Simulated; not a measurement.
## Ta_C in C (Fd-3m): charge-transition levels and formation energies

Wanted: the transition levels of a substitutional impurity in C (Fd-3m), from a cell of 128 host atoms with 1 C taken out and 1 Ta put in.

Method: place-levels on PBEsol runs: charge-transition levels and formation energies with image-charge correction and potential alignment at the atomic sites; PAW set soft_1.

**What experiment says.**

“Enhanced Electron Emission Performance and Air‐Surface Stability in ScO‐Terminated Diamond for Thermionic Energy Converters” (2024, pmc:11600692) quotes from earlier work for C, diamond (bulk crystal): band gap (experimental band gap used as input) 5.47 eV [Literature experimental gap used as input, no source or temperature given; indirect gap …].

Most raw output is cut from this account.

### Step 1. Starting point

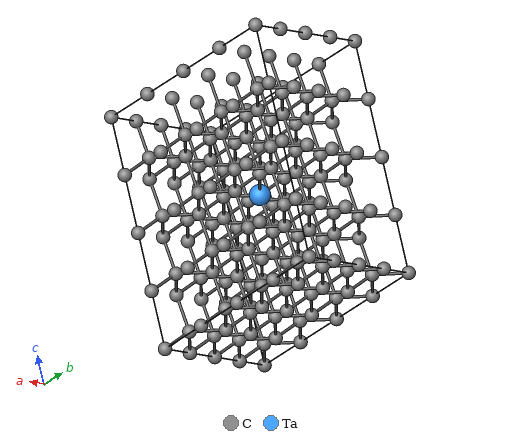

The cell as given, slightly off an axis (carbon grey, tantalum blue). Bonds to atoms that aren't drawn are left out. Some periodic images of atoms are drawn too.

The cell holds 128 atoms: 127 C and 1 Ta. Cell: a = 10.052 Å, b = 10.052 Å, c = 10.052 Å, α = 60.0°, β = 60.0°, γ = 60.0°. It derives from C (space group Fd-3m). Nearest the centre at fractional (0.500, 0.500, 0.500): Ta85 at 0.00 Å, C86 at 1.54 Å, C54 at 1.54 Å, C78 at 1.54 Å, C84 at 1.54 Å, C53 at 2.51 Å, C55 at 2.51 Å, C83 at 2.51 Å.

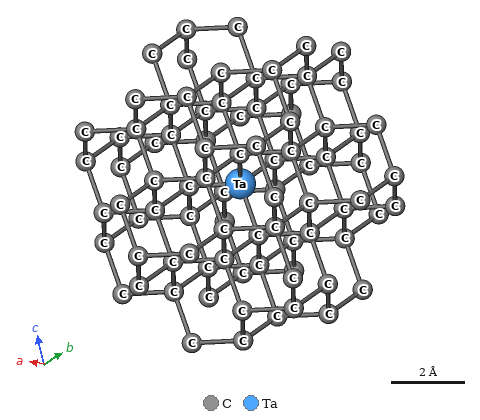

The atoms within 5 Å of the centre.

Screening for the image-charge correction: ε∞ = 5.87, ε0 = 5.87, from a response run on this crystal (DFPT, PBEsol) at that run's own cell.

The cell's shortest repeat is 10.1 Å.

### Step 2. What was run first

Levels follow from differences of total energies between charge states, each relaxed by itself.

Each atom starts 0.05 Å or so off its site in a random direction: a symmetric start keeps its symmetry, and would miss off-centre moves and Jahn–Teller distortions. Forces are taken at one point at (¼, ¼, ¼). The cell holds 1 electron more than the neutral one, with a uniform background that keeps it neutral on the whole.

The sampling was tested on the host first: at the k-points planned (1x1x1 shifted 0.25 0.25 0.25) its energy lies 0.034 eV an atom from the dense-mesh value, so the final energies take a denser sampling.

One of the inputs; charge, spin and start change from state to state.

qm1.relax/input.yaml

```yaml
crystal:
  lattice:
    - [0.0, 7.10752372, 7.10752372]
    - [7.10752372, 0.0, 7.10752372]
    - [7.10752372, 7.10752372, 0.0]
  atoms:
    - { symbol: C, position: [0.0, 0.0, 0.0] }
    - { symbol: C, position: [0.0625, 0.0625, 0.0625] }
[... 50 atom lines left out ...]
    - { symbol: C, position: [0.25, 0.5, 0.5] }
    - { symbol: C, position: [0.3125, 0.5625, 0.5625] }
    - { symbol: C, position: [0.25, 0.5, 0.75] }
    - { symbol: C, position: [0.3125, 0.5625, 0.8125] }
[... 4 atom lines left out ...]
    - { symbol: C, position: [0.25, 0.75, 0.5] }
[... 15 atom lines left out ...]
    - { symbol: C, position: [0.5, 0.25, 0.5] }
    - { symbol: C, position: [0.5625, 0.3125, 0.5625] }
    - { symbol: C, position: [0.5, 0.25, 0.75] }
    - { symbol: C, position: [0.5625, 0.3125, 0.8125] }
[... 2 atom lines left out ...]
    - { symbol: C, position: [0.5, 0.5, 0.25] }
    - { symbol: C, position: [0.5625, 0.5625, 0.3125] }
    - { symbol: Ta, position: [0.5, 0.5, 0.5] }
    - { symbol: C, position: [0.5625, 0.5625, 0.5625] }
    - { symbol: C, position: [0.5, 0.5, 0.75] }
[... 3 atom lines left out ...]
    - { symbol: C, position: [0.5, 0.75, 0.25] }
    - { symbol: C, position: [0.5625, 0.8125, 0.3125] }
    - { symbol: C, position: [0.5, 0.75, 0.5] }
[... 15 atom lines left out ...]
    - { symbol: C, position: [0.75, 0.25, 0.5] }
[... 5 atom lines left out ...]
    - { symbol: C, position: [0.75, 0.5, 0.25] }
[... 1 atom line left out ...]
    - { symbol: C, position: [0.75, 0.5, 0.5] }
[... 10 atom lines left out ...]
    - { symbol: C, position: [0.8125, 0.8125, 0.8125] }
  host:
    repeats: [4, 4, 4]
    atoms:
      - { symbol: C, position: [0.0, 0.0, 0.0] }
      - { symbol: C, position: [0.25, 0.25, 0.25] }
total_charge: -1
basis:
  ecutwfc: 420
  xc_grid: 2
hamiltonian:
  xc: pbesol
  pseudopotentials: { kind: paw, paw: { folder: soft_1 }, xc_functional: pbe }
kpoints:
  mp_grid: { grid: [1, 1, 1], shift: [0.25, 0.25, 0.25] }
scf:
  occupations: { method: fixed }
  max_iter: 100
output:
  forces: true
  charged_corrections:
    epsilon: 5.87
    static_epsilon: 5.87
    defect_position: [0.5, 0.5, 0.5]
relax:
  f_tol: 0.02
  max_steps: 80
  random_displacement: { amplitude: 0.05, seed: 9032 }
checkpoint:
  write: "../qm1.relax.run"
  compress: false
  write_wavefunctions: true
  write_every: 100000
```

On the command line:

```bash
$ dft run input.yaml --threads 4 --pin off --max-ram 7536MiB --backend cpu --events-out ev --progress --plain --runs-dir out
```

Defect states can disperse in a cell of this size, so the energy is taken again at a 2×2×2 shifted mesh, on the relaxed structure.

The run of this state that the levels use, under PBEsol:

qm1.point/input.yaml

```yaml
crystal:
  checkpoint: "../qm1.relax.run"
  host: checkpoint
total_charge: -1
basis:
  ecutwfc: 420
  xc_grid: 2
hamiltonian:
  xc: pbesol
  pseudopotentials: { kind: paw, paw: { folder: soft_1 }, xc_functional: pbe }
kpoints:
  mp_grid: { grid: [2, 2, 2], shift: [0.5, 0.5, 0.5] }
scf:
  occupations: { method: fermi_dirac, width: 0.01 }
  max_iter: 100
output:
  forces: true
  eigenvalues: true
  charged_corrections:
    epsilon: 5.87
    static_epsilon: 5.87
    defect_position: [0.5, 0.5, 0.5]
  eigenstates: { localisation: true }
  populations: true
  band_densities: [{ bands: [v1, v1] }, { bands: [c1, c1] }]
  write_density: true
  write_potential: true
  volumetric_format: npy
checkpoint:
  read: "../qm1.relax.run"
  write: "../qm1.point.run"
  compress: false
  write_wavefunctions: false
  write_every: 100000
```

Relaxations under PBEsol at one point at (¼, ¼, ¼); times on 4 threads of Arm Neoverse V1, shared host:

```tsv
charge	moment (μB)	occupations	outcome	steps	largest displacement against the far atoms (Å)	time
−1	0	fixed	converged	9	0.35	4.6 min
0	1	fixed	converged	9	0.36	7 min
+1	0	fixed	converged	9	0.50	2.5 min
−1	2	fixed	converged	7	0.35	4.1 min
```

Single points under PBEsol at a 2×2×2 shifted mesh; times on 4 threads of Arm Neoverse V1, shared host:

```tsv
charge	moment (μB)	occupations	outcome	time
−1	0	fermi-dirac	converged	2.9 min
0	1	fermi-dirac	converged	5.7 min
+1	0	fermi-dirac	converged	1.7 min
−1	2	fermi-dirac	converged	3.5 min
```

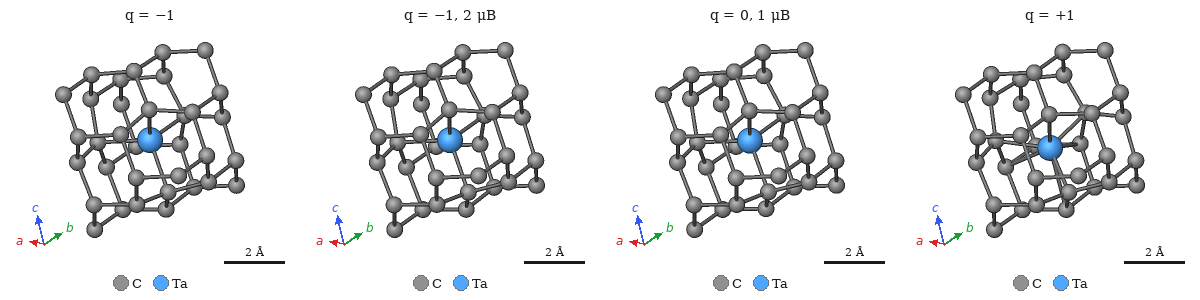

The structures near the centre after relaxation with PBEsol, by charge.

Distances (Å) from Ta85 to the nearest atoms after relaxation with PBEsol:

```tsv
charge	moment (μB)	1.	2.	3.	4.	5.	6.
−1	0	C 1.88	C 1.88	C 1.88	C 1.88	C 2.57	C 2.57
−1	2	C 1.88	C 1.88	C 1.88	C 1.89	C 2.57	C 2.57
0	1	C 1.88	C 1.88	C 1.88	C 1.90	C 2.51	C 2.54
+1	0	C 1.84	C 1.84	C 1.84	C 2.08	C 2.20	C 2.20
```

### Step 3. Placing the levels, PBEsol

A charged cell interacts with its images and the background, and its potential has another zero than the host's. place-levels removes the first by a point-charge model, screened by the static dielectric constant since the ions have relaxed around the charge, and the second by comparing potentials at atoms far from the defect.

The host is a run of the defect-free crystal in the same cutoffs, grids and k-points, so that basis and sampling errors cancel in part in the differences. The host is run in a cell of 2 atoms on a matching mesh. Its band edges are searched through the zone by a band path, so the gap is smaller than, or equal to, that on the mesh. Chemical potentials are energies per atom of C (diamond) and Ta (bcc), run with the same functional and cutoff. Carbon is taken as diamond, which semilocal functionals can put about 0.1 eV an atom over graphite.

levels.point.yaml

```yaml
host:
  run: host.point.run
states: [qm1.point.run, q0_M1.point.run, qp1.point.run, qm1_M2.point.run]
geometry_from:
  qm1.point.run: qm1.relax.run
  q0_M1.point.run: q0_M1.relax.run
  qp1.point.run: qp1.relax.run
  qm1_M2.point.run: qm1_M2.relax.run
  host.point.run: host.relax.run
chemical_potentials:
  C:
    energy: -246.668769
    dataset: "<sha256 of the dataset>"
  Ta:
    energy: -9807.402848
    dataset: "<sha256 of the dataset>"
epsilon: 5.87
static_epsilon: 5.87
vertical:
  - { from: qm1.point.run, to: qm1.point_neutral.run }
  - { from: qp1.point.run, to: qp1.point_neutral.run }
  - { from: qm1_M2.point.run, to: qm1_M2.point_neutral.run }
```

On the command line:

```bash
$ dft place-levels levels.point.yaml -- --threads 4 --pin off --max-ram 7536MiB
```

It took 0.88 s on 4 threads of Arm Neoverse V1, shared host.

Levels between the charges placed, in eV above the valence top:

```tsv
	gap (eV)	(+1/0)	(0/−1)
PBEsol	4.02	2.22	3.38
```

Corrections by state:

```tsv
charge	moment (μB)	image terms and alignment (eV)	band filling (eV)	ε used	over the lowest of its charge, as the program ranks them, band filling apart (eV)
+1	0.0	0.746	-	5.87	0.000
0	1.0	0.000	-	-	0.000
−1	2.0	-0.030	-	5.87	0.000
−1	0.0	-0.044	-	5.87	0.233
```

The charged structures listed were also run neutral, and place-levels reads from each pair, by the potential or the spins, how wide the charge is by which they differ; that can be the carrier of either run.

```tsv
charge	rms radius (Å)	spread where it is widest against the cell (Å)	wide from (Å)	reading
+1	1.8	1.02	1.42	narrow
−1	1.7	1.00	1.42	narrow
```

The neutral runs of these pairs need not share the spin of the lowest neutral state, and very wide values only mean spread over the cell.

From the program's caveats on the states, each cut to its opening words:

- charge −1 (2 μB), −1: how wide its charge is, is not read beside other atoms or cores, and a band state would take no correction
- charge −1 (2 μB): its alignment with the host at atomic sites is doubtful: the mean over the far sites moves by +0.0664 eV from their farther parts to their nearer, more than [...]
- charge −1: its alignment with the host at atomic sites is doubtful: the mean over the far sites moves by +0.0618 eV from their farther parts to their nearer, more than [...]

Chemical potentials of the elements' reference phases, run alike. Formation energies (elemental references), with the Fermi level at the valence top and at the conduction bottom (gap 4.02 eV):

```tsv
charge	at valence top (eV)	at conduction bottom (eV)	correction included (eV)
+1	12.08	16.10	0.75
0	14.30	14.30	0.00
−1	17.68	13.66	-0.03
```

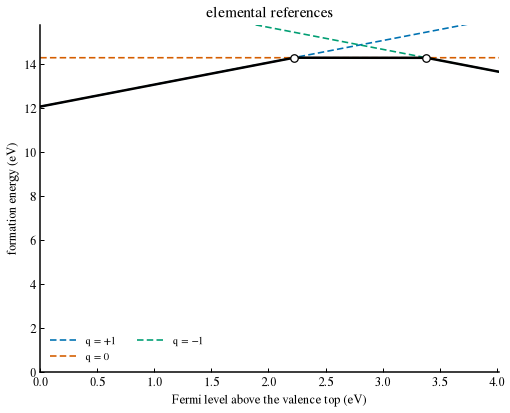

Formation energy against Fermi level; the thick line follows the lowest charge state and circles mark the transition levels.

Charge transition levels, in eV, zero at the valence-band top of the host:

```tsv
	conduction bottom	valence top
Ta_C	4.02	0.00
```

```tsv
	level	energy (eV)
Ta_C	(+1/0)	2.22
Ta_C	(0/−1)	3.38
```

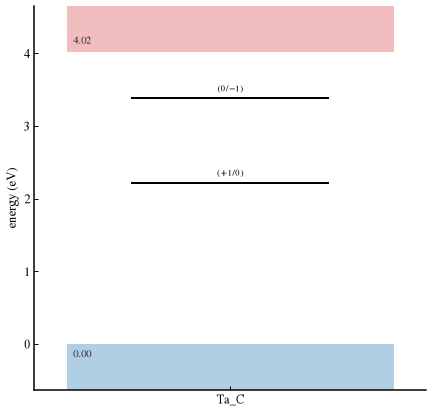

Charge transition levels. Shaded: valence and conduction bands.

### Step 4. The same at the relaxations' own k-points

The relaxations' own energies give the levels at their sampling, for comparison.

levels.relax_mesh.yaml

```yaml
host:
  run: host.relax.run
states: [qm1.relax.run, q0_M1.relax.run, qp1.relax.run, qm1_M2.relax.run]
chemical_potentials:
  C:
    energy: -246.668769
    dataset: "<sha256 of the dataset>"
  Ta:
    energy: -9807.402848
    dataset: "<sha256 of the dataset>"
```

On the command line:

```bash
$ dft place-levels levels.relax_mesh.yaml -- --threads 4 --pin off --max-ram 7536MiB
```

Run time: 0.25 s. Hardware: 4 threads.

Levels between neighbouring charges, in eV above the valence top:

```tsv
	gap (eV)	(+1/0)	(0/−1)
one point at (¼, ¼, ¼)	4.01	2.27	3.19
a 2×2×2 shifted mesh	4.02	2.22	3.38
```

Going from one point at (¼, ¼, ¼) to a 2×2×2 shifted mesh moves the levels that carry no band-filling term by up to 0.19 eV and formation energies against the elements by up to 0.95 eV.

### Step 5. Outcome

```yaml
gap_of_the_host: 4.02 eV (PBEsol)
level_plus_1_over_0: 2.22 eV above the valence top
level_0_minus_1: 3.38 eV above the valence top
lowest_of_the_charges_placed_just_above_the_valence_top_0p02_ev: +1
lowest_of_the_charges_placed_just_below_the_conduction_bottom_0p02_ev: −1
lowest_formation_energy_at_mid_gap_of_the_charges_run_elemental_references: 14.09 eV
standing_of_these_levels: doubtful, see below
```

What this shows: Of the charges placed (−1, 0 and +1), the lowest changes at 2.22 eV (+1/0) and 3.38 eV (0/−1) above the valence top, in a gap of 4.02 eV. A neutral run at a charged structure lies 0.03 eV below the neutral state placed. Unless it holds a band carrier, charge 0 isn't at its lowest here, and with that energy the steps would read (+1/0) 2.19 eV and (0/−1) 3.41 eV, which can change which charges are lowest. Charges above +1 and below −1 were not placed, so these runs say nothing of levels that involve them. States placed: +1 at 0 μB; 0 at 1 μB; −1 at 2 μB and 0 μB. Other spin states or structures, where not listed, weren't placed. Ta is taken at its element; compounds, which aren't counted here, bound the chemical potentials and would shift these formation energies. Going from one point at (¼, ¼, ¼) to a 2×2×2 shifted mesh moves the levels that carry no band-filling term by up to 0.19 eV and formation energies against the elements by up to 0.95 eV. The program doubts the alignment of potentials for at least one state, a sign that the cell is small. Limits: PBEsol makes the gap too small and tends to spread out bound carriers; spin–orbit coupling, which can matter with heavy atoms, is left out; force components of up to 0.53 eV/Å remain in a run at the final settings.

Comparison with the measured values:

```
                             quantity  measured           PBEsol
band gap (least gap of the host) (eV)      5.47  4.02 (-1.45 eV)
```

Measured values from pmc:11600692 (2024).

Verdict: The band gap is off by -1.45 eV: a clear miss. Local and semilocal functionals usually give gaps below the measured ones. Zero-point and thermal motion shift the measured gap.

[Logs are printed without paths, hosts, clocks, repeated set-up lines and the standing remarks that a program may print on its own settings, such as how far it seeks lower states.]

[Hosts, paths, dates, database ids (printed as entryN), source tags and the programs' standing remarks are cut or masked in the printed files.]

[Where a table of states has a column of steps, it counts the stored structures, which are thinned; the runs took as many ionic steps or more.]

[A defect's name tells the site on which it was built; relaxed atoms can leave that site.]

[For some hosts the program warned that the k-mesh of the response run may be too coarse for force constants and the static dielectric constant; such warnings are not shown here.]
